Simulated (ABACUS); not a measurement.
**Band-structure run, with input and output: Pt**

Pt (Fm-3m, 1 atom in the cell), computed with Kohn-Sham DFT of a periodic cell, BLYP, SG15 ONCV 1.2 PBE, no spin polarisation (ABACUS 3.10.1).

The structure derives from an entry of the Crystallography Open Database. It belongs to a series of runs on one base structure; here: bands on the converged density.

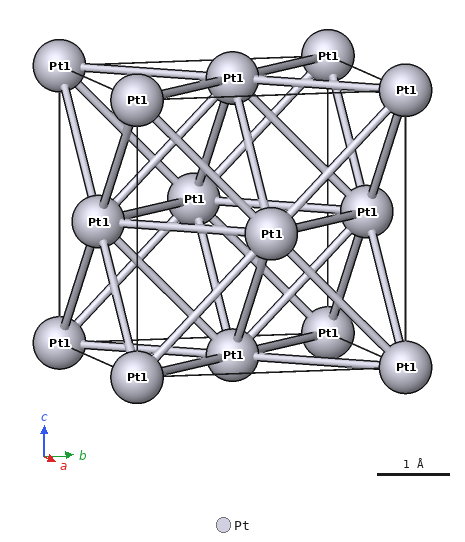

The input geometry (ball-and-stick view of the cell 4 times as large as that of the calculation, set on its symmetry axes, seen slightly off an axis; atoms are numbered from 1 in the order of the input). Near neighbours in the crystal (not all of them lie inside the picture): Pt has 12 Pt at 2.77 Å.

**Input**
```
INPUT_PARAMETERS
suffix              Pt
calculation         nscf
basis_type          lcao
pseudo_dir          ./
orbital_dir         ./
symmetry            -1
dft_functional      GGA_X_B88+GGA_C_LYP
ecutwfc             100.0
pseudo_rcut         7
nspin               1
nbands              19
ks_solver           genelpa
smearing_method     fd
smearing_sigma      0.00367493
scf_thr             1e-07
scf_nmax            100
mixing_type         broyden
mixing_beta         0.7
init_chg            file
out_band            1
```

**File STRU**
```
ATOMIC_SPECIES
Pt 195.0840 Pt_ONCV_PBE-1.2.upf

NUMERICAL_ORBITAL
Pt_confined-atom_7au_3s2p2d1f.orb

LATTICE_CONSTANT
1.8897261246

LATTICE_VECTORS
0.0000000000 1.9609000000 1.9609000000
1.9609000000 0.0000000000 1.9609000000
1.9609000000 1.9609000000 0.0000000000

ATOMIC_POSITIONS
Direct

Pt
0.0
1
0.0000000000 0.0000000000 0.0000000000 1 1 1
```

**File KPT**
```
K_POINTS
12
Line
0.00000000 0.00000000 0.00000000 10 // G
0.50000000 0.00000000 0.50000000 10 // X
0.50000000 0.25000000 0.75000000 10 // W
0.37500000 0.37500000 0.75000000 10 // K
0.00000000 0.00000000 0.00000000 10 // G
0.50000000 0.50000000 0.50000000 10 // L
0.62500000 0.25000000 0.62500000 10 // U
0.50000000 0.25000000 0.75000000 10 // W
0.50000000 0.50000000 0.50000000 10 // L
0.37500000 0.37500000 0.75000000 1 // K
0.62500000 0.25000000 0.62500000 10 // U
0.50000000 0.00000000 0.50000000 1 // X
```

Run on 4 threads of Intel Xeon (Granite Rapids), 12 GiB of memory available, shared host.

Launch command:
```bash
OMP_NUM_THREADS=1 mpirun -np 4 abacus > log
```

**The program's output**
```
ABACUS v3.10.1

               Atomic-orbital Based Ab-initio Computation at UStc

 ------------------------------------------------------------------------------------

 READING GENERAL INFORMATION
                           global_out_dir = OUT.Pt/
                           global_in_card = INPUT
                               pseudo_dir = ./
                              orbital_dir = ./
                                    DSIZE = 4
                                    GSIZE = 1

 READING UNITCELL INFORMATION
                                    ntype = 1
                  lattice constant (Bohr) = 1.88973
              lattice constant (Angstrom) = 1

 READING ATOM TYPE 1
                               atom label = Pt
                      L=0, number of zeta = 3
                      L=1, number of zeta = 2
                      L=2, number of zeta = 2
                      L=3, number of zeta = 1
             number of atom for this type = 1

                        TOTAL ATOM NUMBER = 1
DIRECT COORDINATES
    atom                   x                   y                   z     mag                  vx                  vy                  vz
taud_Pt1            0.0000000000        0.0000000000        0.0000000000  0.0000        0.0000000000        0.0000000000        0.0000000000

                          Volume (Bohr^3) = 101.764
                             Volume (A^3) = 15.0798

 Lattice vectors: (Cartesian coordinate: in unit of a_0)
                   +0             +1.9609             +1.9609
              +1.9609                  +0             +1.9609
              +1.9609             +1.9609                  +0
 Reciprocal vectors: (Cartesian coordinate: in unit of 2 pi/a_0)
            -0.254985           +0.254985           +0.254985
            +0.254985           -0.254985           +0.254985
            +0.254985           +0.254985           -0.254985
 The esolver type has been set to : ksdft_lcao

                PAO radial cut off (Bohr) = 7

 Read in pseudopotential file is Pt_ONCV_PBE-1.2.upf
                     pseudopotential type = NC
          exchange-correlation functional = PBE
                 nonlocal core correction = 0
                        valence electrons = 18
                                     lmax = 3
                           number of zeta = 0
                     number of projectors = 8
                           L of projector = 0
                           L of projector = 0
                           L of projector = 1
                           L of projector = 1
                           L of projector = 2
                           L of projector = 2
                           L of projector = 3
                           L of projector = 3
 XC functional updated to : GGA_X_B88+GGA_C_LYP
          exchange-correlation functional = GGA_X_B88+GGA_C_LYP
     initial pseudo atomic orbital number = 0

 SETUP THE ELECTRONS NUMBER
            electron number of element Pt = 18
      total electron number of element Pt = 18
            AUTOSET number of electrons:  = 18
                           occupied bands = 9
                                   NLOCAL = 26
                                   NBANDS = 19
                                   NBANDS = 19
                                   NLOCAL = 26

%%%%%%%%%%%%%%%%%%%%%%%%%%%%%%%%%%%%%%%%%%%%%%%%%%%%%%%%%%%%%%%%%%%%%%%%%%%%%%%%%%%%%%%%%%%%%%%%%%%%%%%%%%
 Warning: the number of valence electrons in pseudopotential > 10 for Pt: [Xe] 4f14 5d9 6s1
 Pseudopotentials with additional electrons can yield (more) accurate outcomes, but may be less efficient.
 If you're confident that your chosen pseudopotential is appropriate, you can safely ignore this warning.
%%%%%%%%%%%%%%%%%%%%%%%%%%%%%%%%%%%%%%%%%%%%%%%%%%%%%%%%%%%%%%%%%%%%%%%%%%%%%%%%%%%%%%%%%%%%%%%%%%%%%%%%%%

 SETUP THE PLANE WAVE BASIS
 energy cutoff for charge/potential (unit:Ry) = 400
            fft grid for charge/potential = [ 36, 36, 36 ]
                        fft grid division = [ 3, 3, 3 ]
        big fft grid for charge/potential = [ 12, 12, 12 ]
                                     nbxx = 432
                                     nrxx = 11664

 SETUP PLANE WAVES FOR CHARGE/POTENTIAL
                    number of plane waves = 13803
                         number of sticks = 757

 PARALLEL PW FOR CHARGE/POTENTIAL
     PROC   COLUMNS(POT)             PW
        1            189           3450
        2            189           3452
        3            190           3451
        4            189           3450
 --------------- sum -------------------
        4            757          13803
                            number of |g| = 187
                                  max |g| = 36.1496
                                  min |g| = 0

----------- Double Check Mixing Parameters Begin ------------
mixing_type: broyden
mixing_beta: 0.7
mixing_gg0: 1
mixing_gg0_min: 0.1
mixing_ndim: 8
----------- Double Check Mixing Parameters End ------------

 SETUP K-POINTS
                                    nspin = 1
                                   nkstot = 102
K-POINTS DIRECT COORDINATES
 KPOINTS    DIRECT_X    DIRECT_Y    DIRECT_Z  WEIGHT
       1  0.00000000  0.00000000  0.00000000  1.0000
       2  0.05000000  0.00000000  0.05000000  1.0000
       3  0.10000000  0.00000000  0.10000000  1.0000
       4  0.15000000  0.00000000  0.15000000  1.0000
       5  0.20000000  0.00000000  0.20000000  1.0000
       6  0.25000000  0.00000000  0.25000000  1.0000
       7  0.30000000  0.00000000  0.30000000  1.0000
       8  0.35000000  0.00000000  0.35000000  1.0000
       9  0.40000000  0.00000000  0.40000000  1.0000
      10  0.45000000  0.00000000  0.45000000  1.0000
      11  0.50000000  0.00000000  0.50000000  1.0000
      12  0.50000000  0.02500000  0.52500000  1.0000
      13  0.50000000  0.05000000  0.55000000  1.0000
      14  0.50000000  0.07500000  0.57500000  1.0000
      15  0.50000000  0.10000000  0.60000000  1.0000
      16  0.50000000  0.12500000  0.62500000  1.0000
      17  0.50000000  0.15000000  0.65000000  1.0000
      18  0.50000000  0.17500000  0.67500000  1.0000
      19  0.50000000  0.20000000  0.70000000  1.0000
      20  0.50000000  0.22500000  0.72500000  1.0000
      21  0.50000000  0.25000000  0.75000000  1.0000
      22  0.48750000  0.26250000  0.75000000  1.0000
      23  0.47500000  0.27500000  0.75000000  1.0000
      24  0.46250000  0.28750000  0.75000000  1.0000
      25  0.45000000  0.30000000  0.75000000  1.0000
      26  0.43750000  0.31250000  0.75000000  1.0000
      27  0.42500000  0.32500000  0.75000000  1.0000
      28  0.41250000  0.33750000  0.75000000  1.0000
      29  0.40000000  0.35000000  0.75000000  1.0000
      30  0.38750000  0.36250000  0.75000000  1.0000
[... 72 further k points ...]

           k-point number in this process = 102
       minimum distributed K point number = 102

[... K-POINTS CARTESIAN COORDINATES: 102 rows ...]

[... K-POINTS DIRECT COORDINATES: 102 rows ...]

 SETUP PLANE WAVES FOR WAVE FUNCTIONS
     energy cutoff for wavefunc (unit:Ry) = 100
              fft grid for wave functions = [ 36, 36, 36 ]
                    number of plane waves = 2229
                         number of sticks = 223

 PARALLEL PW FOR WAVE FUNCTIONS
     PROC   COLUMNS(POT)             PW
        1             55            557
        2             56            556
        3             56            558
        4             56            558
 --------------- sum -------------------
        4            223           2229

 SET NONLOCAL PSEUDOPOTENTIAL PROJECTORS
 max number of nonlocal projetors among all species is 8

 -------------------------------------------
 NONSELF-CONSISTENT
 -------------------------------------------

 SETUP SEARCHING RADIUS FOR PROGRAM TO SEARCH ADJACENT ATOMS
                  longest orb rcut (Bohr) = 7
   longest nonlocal projector rcut (Bohr) = 3.08
                     search radius (Bohr) = 20.2
              searching radius is (Bohr)) = 20.2
         searching radius unit is (Bohr)) = 1.89
                         PeriodicBoundary = 1
                        Radius(unit:lat0) = 10.7
                                   glayer = [ 6, 6, 6 ]
                             glayer_minus = [ 5, 5, 5 ]

Find the coordinate range of the input atom(unit:lat0).
                                  min_tau = [ -19.6, -19.6, -19.6 ]
                                  max_tau = [ 19.6, 19.6, 19.6 ]
                                BoxNumber = [ 11, 11, 11 ]

 SETUP EXTENDED REAL SPACE GRID FOR GRID INTEGRATION
                          real space grid = [ 36, 36, 36 ]
                 big cell numbers in grid = [ 12, 12, 12 ]
             meshcell numbers in big cell = [ 3, 3, 3 ]
                        extended fft grid = [ 20, 20, 20 ]
                dimension of extened grid = [ 53, 53, 53 ]
                            UnitCellTotal = 125
              Atom number in sub-FFT-grid = 1
    Local orbitals number in sub-FFT-grid = 26
                                ParaV.nnr = 42081
                                 init_chg = file
 try to read charge from file
 Read in the charge density: OUT.Pt//Pt-CHARGE-DENSITY.restart

 LCAO ALGORITHM --------------- ION=   1  ELEC=   1--------------------------------
[... levels at 102 k points of this process ...]

 Density error is 0.00000000000
----------------------------------------------------------
     Energy           Rydberg                 eV
----------------------------------------------------------
 E_KohnSham     -242.2199965128      -3295.5721221142
 E_KS(sigma->0) -242.2195240875      -3295.5656944377
 E_Harris       -242.2199965128      -3295.5721221142
 E_band         -8.7577378959        -119.1551369746
 E_one_elec     -58.7867529253       -799.8348067027
 E_Hartree      40.0127695533        544.4016586853
 E_xc           -23.0038764824       -312.9837962490
 E_Ewald        -200.4411918076      -2727.1423224947
 E_entropy(-TS) -0.0009448507        -0.0128553530
 E_descf        0.0000000000         0.0000000000
 E_exx          0.0000000000         0.0000000000
 E_Fermi        1.7778184217         24.1884605448
----------------------------------------------------------

 charge density convergence is achieved
 final etot is -3295.5721221 eV
 EFERMI = 24.188460545 eV

 STATE ENERGY(eV) AND OCCUPATIONS    NSPIN == 1
 1/102 kpoint (Cartesian) = 0.0000 0.0000 0.0000 (437 pws)
       1       -74.6776      0.0196078
       2       -28.7613      0.0196078
       3       -28.7613      0.0196078
       4       -28.7613      0.0196078
       5        13.8172      0.0196078
       6        20.0671      0.0196078
       7        20.0671      0.0196078
       8        20.0671      0.0196078
       9        22.1967      0.0196078
      10        22.1967      0.0196078
      11        38.9446        0.00000
      12        43.8623        0.00000
      13        43.8623        0.00000
      14        43.8623        0.00000
      15        53.4416        0.00000
      16        58.3994        0.00000
      17        58.3994        0.00000
      18        58.3994        0.00000
      19        58.7392        0.00000

 2/102 kpoint (Cartesian) = 0.0000 0.025498 0.0000 (434 pws)
       1       -74.6765      0.0196078
       2       -28.7727      0.0196078
       3       -28.7657      0.0196078
       4       -28.7657      0.0196078
       5        13.9527      0.0196078
       6        19.9793      0.0196078
       7        20.1364      0.0196078
       8        20.1364      0.0196078
       9        22.0973      0.0196078
      10        22.2311      0.0196078
      11        39.1631        0.00000
      12        43.6046        0.00000
      13        43.8945        0.00000
      14        43.8945        0.00000
      15        54.0918        0.00000
      16        55.9031        0.00000
      17        55.9031        0.00000
      18        57.2861        0.00000
      19        58.8361        0.00000

 3/102 kpoint (Cartesian) = 0.0000 0.050997 0.0000 (434 pws)
       1       -74.6734      0.0196078
       2       -28.8057      0.0196078
       3       -28.7783      0.0196078
       4       -28.7783      0.0196078
       5        14.3505      0.0196078
       6        19.7322      0.0196078
       7        20.3428      0.0196078
       8        20.3428      0.0196078
       9        21.8200      0.0196078
      10        22.3325      0.0196078
      11        39.7954        0.00000
      12        43.0328        0.00000
      13        43.9065        0.00000
      14        43.9065        0.00000
      15        53.5733        0.00000
      16        53.5733        0.00000
      17        54.4164        0.00000
      18        56.1620        0.00000
      19        59.1048        0.00000

 4/102 kpoint (Cartesian) = 0.0000 0.076495 0.0000 (431 pws)
       1       -74.6685      0.0196078
       2       -28.8565      0.0196078
       3       -28.7981      0.0196078
       4       -28.7981      0.0196078
       5        14.9806      0.0196078
       6        19.3684      0.0196078
       7        20.6819      0.0196078
       8        20.6819      0.0196078
       9        21.4284      0.0196078
      10        22.4946      0.0196078
      11        40.7780        0.00000
      12        42.4878        0.00000
      13        43.6195        0.00000
      14        43.6195        0.00000
      15        51.2450        0.00000
      16        52.0008        0.00000
      17        52.0008        0.00000
      18        59.3014        0.00000
      19        59.4984        0.00000

 5/102 kpoint (Cartesian) = 0.0000 0.10199 0.0000 (431 pws)
       1       -74.6624      0.0196078
       2       -28.9198      0.0196078
       3       -28.8229      0.0196078
       4       -28.8229      0.0196078
       5        15.7728      0.0196078
       6        18.9417      0.0196078
       7        21.0396      0.0196078
       8        21.1449      0.0196078
       9        21.1449      0.0196078
      10        22.7063      0.0196078
      11        42.0201        0.00000
      12        42.1528        0.00000
      13        42.7015        0.00000
      14        42.7015        0.00000
      15        48.0001        0.00000
      16        51.6063        0.00000
      17        51.6063        0.00000
      18        59.9781        0.00000
      19        60.3045        0.00000

 6/102 kpoint (Cartesian) = 0.0000 0.12749 0.0000 (427 pws)
       1       -74.6556      0.0196078
       2       -28.9889      0.0196078
       3       -28.8503      0.0196078
       4       -28.8503      0.0196078
       5        16.5673      0.0196078
       6        18.5033      0.0196078
       7        20.8627      0.0196078
       8        21.7157      0.0196078
       9        21.7157      0.0196078
      10        22.9506      0.0196078
      11        41.2216        0.00000
      12        41.2216        0.00000
      13        41.9670        0.00000
      14        43.4114        0.00000
      15        45.0053        0.00000
      16        52.3773        0.00000
      17        52.3773        0.00000
      18        57.9000        0.00000
      19        60.5297        0.00000

[... levels at 96 further k points ...]

 --------------------------------------------
 !FINAL_ETOT_IS -3295.572122114155 eV
 --------------------------------------------

 Output bands in file: OUT.Pt/BANDS_1.dat
```

**Standard output**
```
ABACUS v3.10.1

               Atomic-orbital Based Ab-initio Computation at UStc

 dft_functional readin is: GGA_X_B88+GGA_C_LYP
 dft_functional in pseudopot file is: PBE
 Please make sure this is what you need

%%%%%%%%%%%%%%%%%%%%%%%%%%%%%%%%%%%%%%%%%%%%%%%%%%%%%%%%%%%%%%%%%%%%%%%%%%%%%%%%%%%%%%%%%%%%%%%%%%%%%%%%%
 Warning: the number of valence electrons in pseudopotential > 10 for Pt: [Xe] 4f14 5d9 6s1
 Pseudopotentials with additional electrons can yield (more) accurate outcomes, but may be less efficient.
 If you're confident that your chosen pseudopotential is appropriate, you can safely ignore this warning.
%%%%%%%%%%%%%%%%%%%%%%%%%%%%%%%%%%%%%%%%%%%%%%%%%%%%%%%%%%%%%%%%%%%%%%%%%%%%%%%%%%%%%%%%%%%%%%%%%%%%%%%%%

 UNIFORM GRID DIM        : 36 * 36 * 36
 UNIFORM GRID DIM(BIG)   : 12 * 12 * 12
func,idGGA_X_B88 106
func,idGGA_C_LYP 131
 ---------------------------------------------------------
 ---------------------------------------------------------
 SPIN    KPOINTS         PROCESSORS  THREADS     NBASE
 1       102             4           4           26
 ---------------------------------------------------------
 Use Systematically Improvable Atomic bases
 ---------------------------------------------------------
 ELEMENT ORBITALS        NBASE       NATOM       XC
 Pt      3s2p2d1f-7au    26          1
 ---------------------------------------------------------
 Initial plane wave basis and FFT box
 ---------------------------------------------------------
 -------------------------------------------
 NONSELF-CONSISTENT :
 -------------------------------------------
 START CHARGE      : file
 ITER       ETOT/eV          EDIFF/eV         DRHO     TIME/s
 GE1     -3.29557212e+03   0.00000000e+00   0.0000e+00   0.25
```

**Key numbers**

| quantity | value |
| --- | --- |
| outcome | converged |
| space group (tolerance 0.01 Å) | Fm-3m (225) |
| electrons treated | 18 |
| Fermi energy of the self-consistent step | 23.800 eV |
| peak memory | 0.36 GiB |

**Remarks**

Points of doubt noted for this run: home made orbitals. Spin–orbit coupling is left out, which matters for Pt.
